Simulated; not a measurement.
# Molecular dynamics of C2H3F3InN

C2H3F3InN, computed with UKS r2SCAN-d3bjatm/def2-SVP.

The geometry comes from this level: PBE0-D4/def2-TZVP.

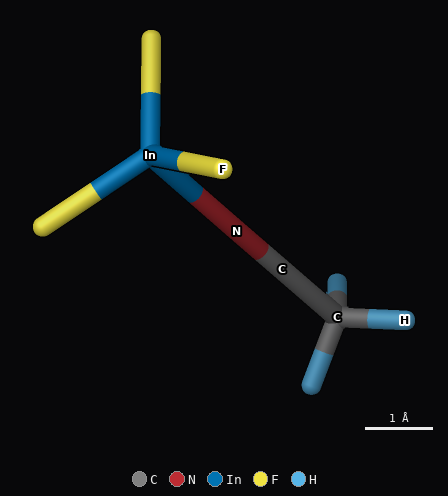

*The input geometry (stick view, seen at a tilt). Sticks mark near contacts.*

Summary:

- outcome: finished
- mean temperature over the second half: 277 K
- trajectory: 30 steps, 30 fs
- ensemble: nve
- temperature in the input: 500 K
- time step: 1 fs
- potential energy (last step): −16926.3445 eV
- mean-field energy (last step): −16926.2949 eV
- dispersion energy (last step): −0.0496 eV
- SCF solution under orbital rotations (last step): stable
- largest force (length of the vector) (last step): 2.079 eV/Å
- dipole moment (last step): 8.96 D
- hardware: 4 threads of Arm Neoverse V2, 23 GiB of memory available, shared host
- wall time: 2.5 min (CPU time 9.7 min)
- peak memory: 0.58 GiB

Notes:

So short a trajectory is not equilibrated.

Input file:
```yaml
crystal:
  periodic: [false, false, false]
  atoms:
    - {symbol: C, position_ang: [0.255545, -1.291435, 1.914078]}
    - {symbol: C, position_ang: [0.101240, -0.493038, 0.724450]}
    - {symbol: N, position_ang: [-0.021722, 0.139467, -0.219363]}
    - {symbol: In, position_ang: [-0.260737, 1.397288, -2.085631]}
    - {symbol: F, position_ang: [1.614716, 1.754370, -2.436458]}
    - {symbol: F, position_ang: [-1.330790, 2.831810, -1.333941]}
    - {symbol: F, position_ang: [-1.158904, 0.090421, -3.205076]}
    - {symbol: H, position_ang: [-0.470438, -2.105986, 1.902853]}
    - {symbol: H, position_ang: [1.264766, -1.705009, 1.947053]}
    - {symbol: H, position_ang: [0.089323, -0.669089, 2.794836]}
basis:
  gaussian: {orbitals: def2-SVP}
magnetization: {spin_polarized: true, initial_magnetization: 0}
hamiltonian: {xc: {name: r2SCAN}, dispersion: d3bjatm}
md: {timestep: 1 fs, n_steps: 30, ensemble: nve, temperature: 500, initial_velocities: maxwell_boltzmann, seed: 129}
```

Launch command:
```bash
dft run in.yaml --threads 4 --pin off --events-out ev --progress --plain --max-ram 11315MiB
```

The program's output:
```
Functional definition: r2SCAN
  name "r2SCAN"
  cite "Furness, Kaplan, Ning, Perdew & Sun, J. Phys. Chem. Lett. 11, 8208 (2020) doi:10.1021/acs.jpclett.0c02405"
  cite "Furness, Kaplan, Ning, Perdew & Sun, J. Phys. Chem. Lett. 11, 9248 (2020) doi:10.1021/acs.jpclett.0c03077"
  parent r2scan
  parameter k0 = 0.174
  parameter k1 = 0.065
  parameter a1 = 4.9479
  exchange = r2scan_x(k0 = k0, k1 = k1, a1 = a1)
  correlation = r2scan_c
1422 factors; their error is unknown
mean field evaluation 1: about -16915.0145 eV, gradient 5.6e1 eV
mean field evaluation 2: about -16882.2579 eV, gradient 1.1e2 eV
mean field evaluation 4: about -16926.4479 eV, gradient 4.5e0 eV
mean field evaluation 8: about -16926.4919 eV, gradient 1.5e-1 eV
mean field evaluation 16: about -16926.4919 eV, gradient 2.4e-5 eV
mean field -16926.49194403 eV, -622.0371057546 hartree, gradient 2.4e-5 eV, S^2 0.000000; 0 other end points of the search recorded, 0 dependent functions left out
the calculation of the forces begins
reference -16926.49197036 eV, -622.0371067224 hartree; 35, 35 occupied and 90, 90 virtual orbitals, 1422 factors
md step     0: t =     0.00 fs  T =   500.0 K  F+E_penalty+E_count = -16926.54259553 eV  E_kin = 0.517040 eV  conserved = -16926.02555553 eV  (34 SCF iters)
these checks for a lower state are left out or cut short: starts, cluster_reference, orbital_swaps, neighbouring_geometries, increment
1422 factors; their error is unknown
mean field -16926.50225237 eV, -622.0374845791 hartree, gradient 1.5e-5 eV, S^2 0.000000; 0 other end points of the search recorded, 0 dependent functions left out
the calculation of the forces begins
reference -16926.50227869 eV, -622.0374855465 hartree; 35, 35 occupied and 90, 90 virtual orbitals, 1422 factors
md step     1: t =     1.00 fs  T =   509.6 K  F+E_penalty+E_count = -16926.55281151 eV  E_kin = 0.527009 eV  conserved = -16926.02580253 eV  (36 SCF iters)
[... from here on the SCF iterations and repeated set-up lines of each step are left out, up to the last step ...]
md step     2: t =     2.00 fs  T =   492.4 K  F+E_penalty+E_count = -16926.53416125 eV  E_kin = 0.509199 eV  conserved = -16926.02496179 eV  (37 SCF iters)
md step     3: t =     3.00 fs  T =   459.5 K  F+E_penalty+E_count = -16926.49901851 eV  E_kin = 0.475141 eV  conserved = -16926.02387729 eV  (39 SCF iters)
md step     4: t =     4.00 fs  T =   426.6 K  F+E_penalty+E_count = -16926.46426201 eV  E_kin = 0.441174 eV  conserved = -16926.02308792 eV  (38 SCF iters)
md step     5: t =     5.00 fs  T =   405.7 K  F+E_penalty+E_count = -16926.44235615 eV  E_kin = 0.419524 eV  conserved = -16926.02283235 eV  (37 SCF iters)
md step     6: t =     6.00 fs  T =   400.3 K  F+E_penalty+E_count = -16926.43718721 eV  E_kin = 0.413979 eV  conserved = -16926.02320862 eV  (37 SCF iters)
md step     7: t =     7.00 fs  T =   405.0 K  F+E_penalty+E_count = -16926.44282004 eV  E_kin = 0.418836 eV  conserved = -16926.02398371 eV  (37 SCF iters)
md step     8: t =     8.00 fs  T =   408.7 K  F+E_penalty+E_count = -16926.44723933 eV  E_kin = 0.422580 eV  conserved = -16926.02465910 eV  (37 SCF iters)
md step     9: t =     9.00 fs  T =   401.5 K  F+E_penalty+E_count = -16926.43998148 eV  E_kin = 0.415170 eV  conserved = -16926.02481144 eV  (37 SCF iters)
md step    10: t =    10.00 fs  T =   381.4 K  F+E_penalty+E_count = -16926.41869441 eV  E_kin = 0.394373 eV  conserved = -16926.02432131 eV  (37 SCF iters)
md step    11: t =    11.00 fs  T =   355.4 K  F+E_penalty+E_count = -16926.39096281 eV  E_kin = 0.367476 eV  conserved = -16926.02348712 eV  (37 SCF iters)
md step    12: t =    12.00 fs  T =   334.9 K  F+E_penalty+E_count = -16926.36933910 eV  E_kin = 0.346263 eV  conserved = -16926.02307639 eV  (37 SCF iters)
md step    13: t =    13.00 fs  T =   325.1 K  F+E_penalty+E_count = -16926.35980781 eV  E_kin = 0.336179 eV  conserved = -16926.02362928 eV  (37 SCF iters)
md step    14: t =    14.00 fs  T =   318.9 K  F+E_penalty+E_count = -16926.35429476 eV  E_kin = 0.329738 eV  conserved = -16926.02455709 eV  (37 SCF iters)
md step    15: t =    15.00 fs  T =   303.9 K  F+E_penalty+E_count = -16926.33911399 eV  E_kin = 0.314307 eV  conserved = -16926.02480703 eV  (37 SCF iters)
md step    16: t =    16.00 fs  T =   276.7 K  F+E_penalty+E_count = -16926.31022085 eV  E_kin = 0.286086 eV  conserved = -16926.02413515 eV  (38 SCF iters)
md step    17: t =    17.00 fs  T =   246.0 K  F+E_penalty+E_count = -16926.27747418 eV  E_kin = 0.254373 eV  conserved = -16926.02310158 eV  (39 SCF iters)
md step    18: t =    18.00 fs  T =   226.5 K  F+E_penalty+E_count = -16926.25663432 eV  E_kin = 0.234230 eV  conserved = -16926.02240409 eV  (38 SCF iters)
md step    19: t =    19.00 fs  T =   228.1 K  F+E_penalty+E_count = -16926.25842750 eV  E_kin = 0.235925 eV  conserved = -16926.02250237 eV  (38 SCF iters)
md step    20: t =    20.00 fs  T =   249.4 K  F+E_penalty+E_count = -16926.28129469 eV  E_kin = 0.257916 eV  conserved = -16926.02337824 eV  (38 SCF iters)
md step    21: t =    21.00 fs  T =   278.0 K  F+E_penalty+E_count = -16926.31193894 eV  E_kin = 0.287510 eV  conserved = -16926.02442873 eV  (38 SCF iters)
md step    22: t =    22.00 fs  T =   299.3 K  F+E_penalty+E_count = -16926.33449216 eV  E_kin = 0.309489 eV  conserved = -16926.02500364 eV  (38 SCF iters)
md step    23: t =    23.00 fs  T =   304.8 K  F+E_penalty+E_count = -16926.34019642 eV  E_kin = 0.315203 eV  conserved = -16926.02499390 eV  (38 SCF iters)
md step    24: t =    24.00 fs  T =   295.1 K  F+E_penalty+E_count = -16926.32963106 eV  E_kin = 0.305173 eV  conserved = -16926.02445835 eV  (37 SCF iters)
md step    25: t =    25.00 fs  T =   278.7 K  F+E_penalty+E_count = -16926.31169103 eV  E_kin = 0.288166 eV  conserved = -16926.02352551 eV  (37 SCF iters)
md step    26: t =    26.00 fs  T =   268.5 K  F+E_penalty+E_count = -16926.30054709 eV  E_kin = 0.277650 eV  conserved = -16926.02289701 eV  (37 SCF iters)
md step    27: t =    27.00 fs  T =   272.9 K  F+E_penalty+E_count = -16926.30539212 eV  E_kin = 0.282209 eV  conserved = -16926.02318285 eV  (37 SCF iters)
md step    28: t =    28.00 fs  T =   288.1 K  F+E_penalty+E_count = -16926.32197884 eV  E_kin = 0.297968 eV  conserved = -16926.02401127 eV  (39 SCF iters)
md step    29: t =    29.00 fs  T =   302.9 K  F+E_penalty+E_count = -16926.33780606 eV  E_kin = 0.313269 eV  conserved = -16926.02453674 eV  (39 SCF iters)
these checks for a lower state are left out or cut short: starts, cluster_reference, orbital_swaps, neighbouring_geometries, increment
1422 factors; their error is unknown
mean field -16926.29485368 eV, -622.0298628180 hartree, gradient 1.3e-5 eV, S^2 0.000000; 0 other end points of the search recorded, 0 dependent functions left out
the calculation of the forces begins
reference -16926.29488005 eV, -622.0298637873 hartree; 35, 35 occupied and 90, 90 virtual orbitals, 1422 factors
1422 factors; their error is unknown
mean field evaluation 256: about -16926.3538 eV, gradient 6.8e-2 eV
mean field -16926.29485368 eV, -622.0298628180 hartree, gradient 1.4e-5 eV, S^2 0.000000; 1 other end points of the search recorded, 0 dependent functions left out
the calculation of the forces begins
reference -16926.29488005 eV, -622.0298637873 hartree; 35, 35 occupied and 90, 90 virtual orbitals, 1422 factors
md step    30: t =    30.00 fs  T =   309.6 K  F+E_penalty+E_count = -16926.34447767 eV  E_kin = 0.320108 eV  conserved = -16926.02436939 eV  (36 SCF iters)
```

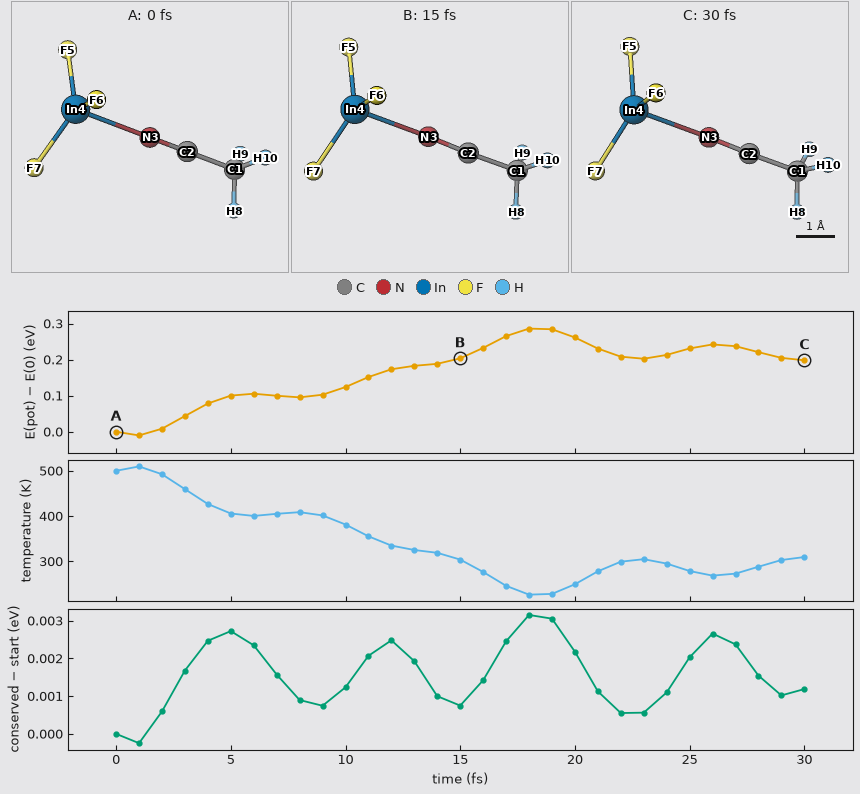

*Frames of the molecular dynamics (ball-and-stick, seen at a tilt) above the curves, on which the letters mark them.*

The trajectory kept here has 31 frames over 30 fs. The temperature starts at 500 K, ranges from 227 to 510 K and averages 277 K over the second half. The potential energy ends 0.198 eV above its first value. The conserved quantity stays within 0.0034 eV. After an unweighted best fit of the last frame on the first, the root-mean-square displacement is 0.18 Å, and N3 has moved furthest (0.35 Å).

```
Total energy: -16926.34450404 eV, -622.0316874353 hartree
Atom 0 at     0.175257    -1.288135     2.015581 Å, force    -0.097694    -0.013894     1.642760 eV/Å
Atom 1 at     0.127580    -0.603681     0.783706 Å, force     0.237251     1.012724    -1.799633 eV/Å
Atom 2 at     0.218362    -0.102940    -0.265455 Å, force    -0.576346     0.137555     0.511183 eV/Å
Atom 3 at    -0.293007     1.407596    -2.118144 Å, force     0.418366    -0.076563     0.216306 eV/Å
Atom 4 at     1.609066     1.881139    -2.351621 Å, force    -0.418587    -0.154544    -0.051535 eV/Å
Atom 5 at    -1.227139     2.972840    -1.353764 Å, force     0.097619    -0.533310    -0.121796 eV/Å
Atom 6 at    -1.189196     0.001659    -3.166652 Å, force     0.153330     0.376970     0.246649 eV/Å
Atom 7 at    -0.471991    -2.164336     1.997041 Å, force     0.092025    -0.532206    -0.119197 eV/Å
Atom 8 at     1.225578    -1.510954     2.229489 Å, force     0.152082    -0.487669    -0.032200 eV/Å
Atom 9 at    -0.163708    -0.705857     2.897080 Å, force    -0.058046     0.270936    -0.492539 eV/Å
Dipole moment:     0.020274    -1.072307     1.526538 e Å
```

Trajectory as extended XYZ (Å, eV, eV/Å), 10 of the 31 frames kept, from step=0 to step=30:
```
10
Properties=species:S:1:pos:R:3:forces:R:3 step=0 time_fs=0.0 energy=-16926.54260 temperature=500.0
C     0.2555   -1.2914    1.9141   -0.0222   0.1191  -0.1755
C     0.1012   -0.4930    0.7245    0.1775  -0.9268   1.3781
N    -0.0217    0.1395   -0.2194   -0.1652   0.8576  -1.2768
In   -0.2607    1.3973   -2.0856   -0.0154   0.0881  -0.1310
F     1.6147    1.7544   -2.4365    0.3611   0.0587  -0.0528
F    -1.3308    2.8318   -1.3339   -0.2036   0.2650   0.1583
F    -1.1589    0.0904   -3.2051   -0.1712  -0.2601  -0.2002
H    -0.4704   -2.1060    1.9029   -0.1936  -0.2329   0.0156
H     1.2648   -1.7050    1.9471    0.2754  -0.1243   0.0278
H     0.0893   -0.6691    2.7948   -0.0427   0.1556   0.2566
10
Properties=species:S:1:pos:R:3:forces:R:3 step=3 time_fs=3.0 energy=-16926.49902 temperature=459.5
C     0.2515   -1.2958    1.9277   -0.0110  -0.7258   0.3106
C     0.0907   -0.5061    0.7451   -0.0399   1.5276  -2.2171
N     0.0115    0.1220   -0.2469    0.0676  -1.4023   2.2804
In   -0.2627    1.3977   -2.0882   -0.2835   0.1792  -0.2597
F     1.6196    1.7685   -2.4279    0.1768   0.0302  -0.0406
F    -1.3286    2.8611   -1.3299    0.0620  -0.1341  -0.0337
F    -1.1690    0.0696   -3.2107    0.0394   0.0771   0.0704
H    -0.5039   -2.1131    1.9404    0.5042   0.0764  -0.1444
H     1.2965   -1.6627    1.9949   -0.3679  -0.1871  -0.1920
H     0.0807   -0.7289    2.8399   -0.1479   0.5588   0.2262
10
Properties=species:S:1:pos:R:3:forces:R:3 step=7 time_fs=7.0 energy=-16926.44282 temperature=405.0
C     0.2457   -1.3073    1.9505   -0.2418   0.6863   0.8675
C     0.0768   -0.5080    0.7500    0.3431   0.8599  -1.4112
N     0.0561    0.0862   -0.2630   -0.2180  -1.0557   2.0375
In   -0.2656    1.3985   -2.0918   -0.4926   0.2216  -0.3025
F     1.6273    1.7875   -2.4167   -0.1009  -0.0239  -0.0137
F    -1.3251    2.8990   -1.3249    0.3538  -0.6031  -0.2464
F    -1.1820    0.0426   -3.2174    0.2841   0.4690   0.3847
H    -0.4893   -2.1212    1.9707    0.2130  -0.3439  -0.2264
H     1.2953   -1.6332    2.0328   -0.1520  -0.3221  -0.2605
H     0.0538   -0.7473    2.9055    0.0112   0.1119  -0.8290
10
Properties=species:S:1:pos:R:3:forces:R:3 step=10 time_fs=10.0 energy=-16926.41869 temperature=381.4
C     0.2395   -1.3118    1.9740   -0.4316   0.9451  -0.6228
C     0.0688   -0.5020    0.7417    0.5913  -1.5800   2.3367
N     0.0882    0.0518   -0.2607   -0.3834   0.9414  -1.2169
In   -0.2683    1.3993   -2.0949   -0.5274   0.1961  -0.2575
F     1.6326    1.8016   -2.4084   -0.3032  -0.0694   0.0075
F    -1.3207    2.9244   -1.3223    0.5079  -0.8770  -0.3608
F    -1.1903    0.0247   -3.2206    0.4227   0.6943   0.5638
H    -0.4518   -2.1543    1.9715   -0.0911  -0.3470  -0.1847
H     1.2759   -1.6410    2.0359    0.3072  -0.2446  -0.1597
H     0.0321   -0.7426    2.8886   -0.0924   0.3412  -0.1056
10
Properties=species:S:1:pos:R:3:forces:R:3 step=13 time_fs=13.0 energy=-16926.35981 temperature=325.1
C     0.2305   -1.3104    1.9932   -0.1692  -0.0729  -1.5512
C     0.0651   -0.5061    0.7483    0.6416  -1.9488   2.5836
N     0.1180    0.0223   -0.2645   -0.4313   1.2122  -1.5887
In   -0.2713    1.4002   -2.0981   -0.4992   0.1840  -0.2218
F     1.6366    1.8154   -2.4000   -0.4706  -0.1090   0.0189
F    -1.3140    2.9459   -1.3214    0.5985  -1.0629  -0.4367
F    -1.1968    0.0099   -3.2212    0.5125   0.8498   0.6768
H    -0.4186   -2.2112    1.9574    0.0584   0.4239  -0.0134
H     1.2761   -1.6670    2.0257   -0.1096   0.2152   0.0187
H     0.0025   -0.7097    2.8623   -0.1311   0.3087   0.5138
10
Properties=species:S:1:pos:R:3:forces:R:3 step=17 time_fs=17.0 energy=-16926.27747 temperature=246.0
C     0.2166   -1.3078    2.0042   -0.0325   0.4761  -0.2677
C     0.0675   -0.5295    0.7780    0.8101   0.4836  -2.3298
N     0.1531   -0.0082   -0.2791   -0.7377  -0.7336   2.3823
In   -0.2759    1.4017   -2.1026   -0.3979   0.1835  -0.1723
F     1.6385    1.8330   -2.3888   -0.6187  -0.1487   0.0187
F    -1.3009    2.9669   -1.3233    0.6263  -1.1743  -0.4788
F    -1.2017   -0.0037   -3.2172    0.5572   0.9460   0.7280
H    -0.3745   -2.2355    1.9393   -0.3895   0.2886   0.1790
H     1.2629   -1.6707    2.0181   -0.0481   0.4269   0.2770
H    -0.0461   -0.6475    2.8713    0.2307  -0.7481  -0.3364
10
Properties=species:S:1:pos:R:3:forces:R:3 step=20 time_fs=20.0 energy=-16926.28130 temperature=249.4
C     0.2058   -1.3029    2.0086    0.0100   0.3964  -0.3201
C     0.0759   -0.5456    0.7861    0.7305   0.8768  -2.9061
N     0.1745   -0.0345   -0.2766   -0.8018  -0.7055   2.4310
In   -0.2797    1.4030   -2.1062   -0.2592   0.1406  -0.0890
F     1.6366    1.8455   -2.3802   -0.6723  -0.1710   0.0144
F    -1.2877    2.9764   -1.3272    0.5873  -1.1679  -0.4638
F    -1.2024   -0.0090   -3.2104    0.5398   0.9371   0.7072
H    -0.3742   -2.2219    1.9415   -0.5575  -0.1364   0.1597
H     1.2473   -1.6334    2.0373    0.3727   0.1571   0.3264
H    -0.0654   -0.6594    2.8592    0.0504  -0.3272   0.1403
10
Properties=species:S:1:pos:R:3:forces:R:3 step=23 time_fs=23.0 energy=-16926.34020 temperature=304.8
C     0.1953   -1.2957    2.0103    0.2369  -0.5826  -0.6809
C     0.0895   -0.5564    0.7754    0.3452  -0.5959   0.5562
N     0.1910   -0.0644   -0.2608   -0.5355   0.9753  -1.0262
In   -0.2837    1.4043   -2.1098   -0.0728   0.0650   0.0186
F     1.6318    1.8572   -2.3716   -0.6719  -0.1849   0.0066
F    -1.2718    2.9807   -1.3332    0.4993  -1.0834  -0.4078
F    -1.2007   -0.0099   -3.2003    0.4792   0.8574   0.6381
H    -0.4161   -2.2141    1.9570    0.0272   0.1836   0.0651
H     1.2573   -1.5819    2.0835   -0.0527  -0.0534   0.1952
H    -0.0815   -0.6966    2.8605   -0.2551   0.4188   0.6352
10
Properties=species:S:1:pos:R:3:forces:R:3 step=27 time_fs=27.0 energy=-16926.30539 temperature=272.9
C     0.1835   -1.2910    2.0084    0.0519   0.0472   1.2932
C     0.1110   -0.5785    0.7704    0.0164  -1.1387   2.3634
N     0.2081   -0.0936   -0.2523   -0.3353   1.9057  -3.0525
In   -0.2891    1.4062   -2.1147    0.2023  -0.0231   0.1431
F     1.6205    1.8714   -2.3601   -0.5708  -0.1796  -0.0192
F    -1.2473    2.9788   -1.3441    0.3021  -0.8301  -0.2707
F    -1.1952   -0.0053   -3.1825    0.3244   0.6331   0.4541
H    -0.4652   -2.1834    1.9842    0.3325  -0.0674  -0.0925
H     1.2577   -1.5235    2.1675   -0.3754  -0.3395  -0.0401
H    -0.1282   -0.7067    2.9132    0.0517  -0.0076  -0.7787
10
Properties=species:S:1:pos:R:3:forces:R:3 step=30 time_fs=30.0 energy=-16926.34448 temperature=309.6
C     0.1753   -1.2881    2.0156   -0.0977  -0.0139   1.6428
C     0.1276   -0.6037    0.7837    0.2373   1.0127  -1.7996
N     0.2184   -0.1029   -0.2655   -0.5763   0.1376   0.5112
In   -0.2930    1.4076   -2.1181    0.4184  -0.0766   0.2163
F     1.6091    1.8811   -2.3516   -0.4186  -0.1545  -0.0515
F    -1.2271    2.9728   -1.3538    0.0976  -0.5333  -0.1218
F    -1.1892    0.0017   -3.1667    0.1533   0.3770   0.2466
H    -0.4720   -2.1643    1.9970    0.0920  -0.5322  -0.1192
H     1.2256   -1.5110    2.2295    0.1521  -0.4877  -0.0322
H    -0.1637   -0.7059    2.8971   -0.0580   0.2709  -0.4925
```
